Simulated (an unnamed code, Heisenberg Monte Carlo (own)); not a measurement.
# From J_ij to an ordering temperature, by hand: KNiF3

Task: from a short table of exchange couplings for KNiF3, derive the molecular field and what follows from it.

Main program and level: unnamed code; PBE with U = 6 eV on Ni d; plane-wave spin-polarised DFT, collinear, PAW, exchange couplings from one run's states; PAW set soft_1.

The experiments to compare with:

For KNiF3, cubic perovskite (literature value for the cubic antiferromagnet), “Incipient geometric lattice instability of cubic fluoroperovskites” (2021, arxiv:2110.13026) quotes earlier work: ordering temperature (Neel temperature) 244.8 K.

The database entry behind the starting cell differs from later determinations by our own check (about 0.35 % short), so it need not match the best structure at ambient conditions.

## (1) The structure

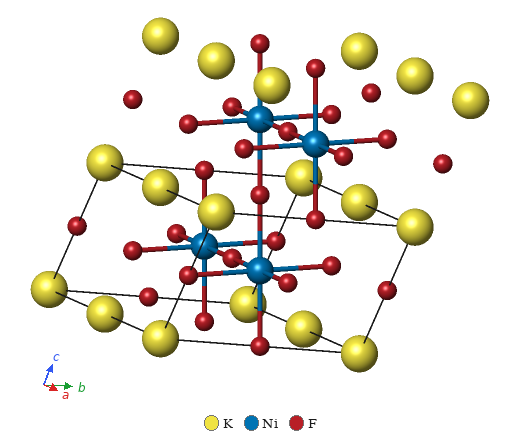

The cell as given, slightly off an axis (potassium yellow, nickel blue, fluorine red). 1×1×2 cells are drawn. Some periodic images of atoms are drawn too.

## (2) The couplings

Contents of input.yaml:

```yaml
crystal:
  lattice:
    - [8.0, 0.0, 0.0]
    - [4.0, 4.0, 0.0]
    - [4.0, 0.0, 4.0]
  atoms:
    - { symbol: K, position: [0.0, 0.0, 0.0] }
    - { symbol: K, position: [0.5, 0.0, 0.0] }
    - { symbol: Ni, position: [0.75, 0.5, 0.5], spin: 1.7 }
    - { symbol: Ni, position: [0.25, 0.5, 0.5], spin: -1.7 }
    - { symbol: F, position: [0.0, 0.5, 0.0] }
    - { symbol: F, position: [0.5, 0.5, 0.0] }
    - { symbol: F, position: [0.5, 0.5, 0.5] }
    - { symbol: F, position: [0.0, 0.5, 0.5] }
    - { symbol: F, position: [0.0, 0.0, 0.5] }
    - { symbol: F, position: [0.5, 0.0, 0.5] }
magnetization:
  spin_polarized: true
kpoints:
  mp_grid: { grid: [3, 6, 6] }
  band_path:
    path:
      - [0.0, 0.0, 0.0]
      - [0.0, 0.5, 0.0]
      - [0.25, 0.625, 0.25]
      - [0.75, 0.75, 0.375]
      - [0.0, 0.0, 0.0]
      - [0.5, 0.5, 0.5]
      - [0.5, 0.75, 0.25]
    npoints: 11
hamiltonian:
  xc: pbe
  hubbard:
    sites: [{ species: Ni, l: d, u_eff: 6.0, starting_ns: occupation_matrices }]
    projectors: ortho-atomic
  pseudopotentials: { kind: paw, paw: { folder: soft_1 } }
scf:
  occupations: { method: fermi_dirac, width: 0.05 }
  lower_state_search: "off"
output:
  write_bands: true
  eigenstates:
    nscf_kmesh: { grid: [4, 8, 8] }
    top_band: c96
    exchange_couplings: { magnetic: [{ species: Ni }] }
checkpoint:
  read: ground.run
```

Started as:

```console
$ dft run input.yaml --threads 4 --pin off --max-ram 8192MiB --backend cpu --events-out ev --progress --plain --runs-dir out
```

Numbers of over 12 decimals in the logs are rounded to 6 here.

Output:

```text
[...]
k-point 0 ↑: bands = [... 44 lower, 3.8040, 3.8533, 3.8533, 3.8533, 10.0604, 10.0605, 10.3447, 14.0570, ... 8 higher]
  k-point 1 ↑: bands = [... 44 lower, 3.8136, 3.8454, 3.8454, 3.8736, 9.9107, 10.0608, 10.8743, 14.2122, ... 8 higher]
  k-point 2 ↑: bands = [... 44 lower, 3.7504, 3.8018, 3.9094, 3.9095, 9.6430, 10.0617, 12.1880, 14.3414, ... 8 higher]
  k-point 19 ↓: bands = [... 44 lower, 3.7504, 3.8018, 3.9094, 3.9094, 9.6430, 10.0616, 12.1880, 14.3414, ... 8 higher]
Occupation matrices written to <dir>
[key lines of the parts left out:]
SCF converged after 13 iterations
Magnetization: 0.0000 μB (48.0000 up, 48.0000 down)
Free energy (F): -19608.808608 eV
Fermi energy:    6.854842 eV
```

Run time: 3.2 min. Hardware: 4 threads of INTEL XEON PLATINUM 8581C at 2.10GHz (Emerald Rapids), shared host; peak memory 2.3 GiB; 13 min of CPU time.

This run about the antiferromagnetic state, at constrained moments, gave the couplings below. The convention is E = −Σ J_ij e_i·e_j over ordered pairs of unit vectors, so every pair counts twice and J > 0 favours parallel moments. The Ni atoms that carry the moments see the same couplings, so one of them stands for all; s is +1 for neighbours whose moment is parallel in this state and −1 for opposed ones.

| distance (Å) | neighbours z | s | J (meV) |
| --- | --- | --- | --- |
| 4.00 | 6 | -1 | -5.4 |
| 5.66 | 12 | +1 | -0.0878 |

Shells beyond 5.66 Å are left out: from this cut on the running sum stays, over the next shells, within 2.5 % of the sum out to 11.3 Å, so closeness to the program's value is partly built in; the exercise shows the formula.

## (3) Mean-field temperature

In mean field each spin sees h = 2 J₀ m along its own direction, with J₀ = Σ z s J (the 2 comes from counting each pair twice). For classical unit spins m = coth x − 1/x with x = h/k_BT, which is x/3 for small x, so order sets in at k_BT = 2 J₀/3.

| distance (Å) | z × s × J | term (meV) | running J₀ (meV) | 2 J₀/3k_B (K) |
| --- | --- | --- | --- | --- |
| 4.00 | 6 × (-1) × (-5.4) | 32.4 | 32.4 | 251 |
| 5.66 | 12 × (+1) × (-0.0878) | -1.05 | 31.3 | 243 |

With k_B = 0.08617 meV/K: T = 2 × 31.35 / (3 × 0.08617) = 243 K. The program, summing all shells, gives 245 K.

## (4) A check against total energies

The energy of a collinear order is −Σ z s J a spin, with the signs s of that order. Summed by program over every pair out to 11.3 Å, against the free energies of self-consistent runs at a smearing of 0.05 eV (meV a magnetic atom, above «antiferro q=(1/2,1/2,1/2) +−»; q in fractions of the reciprocal vectors of the smallest cell):

| typed order | from the couplings | self-consistent | largest moment (μB) |
| --- | --- | --- | --- |
| antiferro q=(0,1/2,1/2) +− | 20.2 | 19.9 | 1.74 |
| antiferro q=(0,0,1/2) +− | 41.8 | 40.8 | 1.75 |
| ferro + | 64.8 | 64.6 | 1.76 |

## (5) Summary of results

| Quantity | Value |
| --- | --- |
| J₀ from the table | 31.3 meV |
| mean-field temperature by hand | 243 K |
| mean-field temperature of the program | 245 K |

What this shows: The table gives J₀ = 31.3 meV and a mean-field temperature of 243 K, 1.1 % from the program's value. Summed by distance, the neighbours at 4.00 Å support the order most, with 32.4 meV. The couplings miss the energies of the other orders by up to 2 %; leaving out the last 1 Å of pairs moves the sums by under 0.01 meV. Fluctuations lower the estimate: 161 K by Tyablikov, 164 K by Monte Carlo (own code), smoothed heat-capacity peak and 182 K by its susceptibility peak, against 245 K in mean field. Possible causes of the miss against experiment: the U used is a customary value; classical spins order lower than quantum ones.

**Limits.** The temperatures are classical; the common factor (S+1)/S = 2 would raise each of them, so which level comes nearest to experiment can rest on a cancellation. On simple test lattices, Monte Carlo cells of this size put the heat-capacity peak about 5 % under the transition. This exercise is set only for crystals whose listed pairs give the program's mean-field value within 4 %, so that agreement is no test of the method. Temperatures are for classical spins of fixed length. The cell is a database entry; whether it is the phase that this substance takes at low temperature was not checked, so the results belong to this structure alone. The program's own search for lower states was off in the run that this rests on.

Calculation against experiment:

| quantity | measured | mean field, by hand | Tyablikov | Monte Carlo (own code), smoothed heat-capacity peak | its susceptibility peak |
| --- | --- | --- | --- | --- | --- |
| ordering temperature (K) | 244.8 | 243 (-0.9 %) | 161 (-34.3 %) | 164 (-32.9 %) | 182 (-25.7 %) |

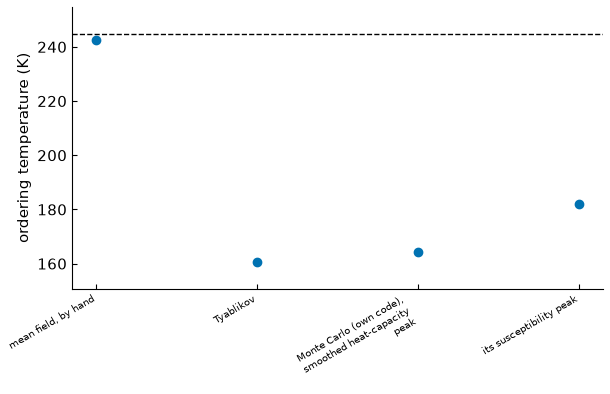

The ordering temperature by level; the dashed line is the measured value.

Measured values from arxiv:2110.13026 (2021).

Verdict: For the ordering temperature, of the levels listed nearest comes mean field, by hand (-0.9 %, good agreement) and farthest Tyablikov (-34.3 %, a clear miss). No cell relaxation is part of this session.

[Logs and program files are shortened in this print: banners, set-up blocks, solver, clock and traceback lines can be left out without a mark of their own.]

[Logs are printed without paths, hosts, clocks, repeated set-up lines and the standing remarks that a program may print on its own settings, such as how far it seeks lower states.]

[Hosts, paths, dates, database ids (printed as entryN), source tags and the programs' standing remarks are cut or masked in the printed files.]

[Where a cell is said to come from a database of computed structures, the database is the Materials Project.]
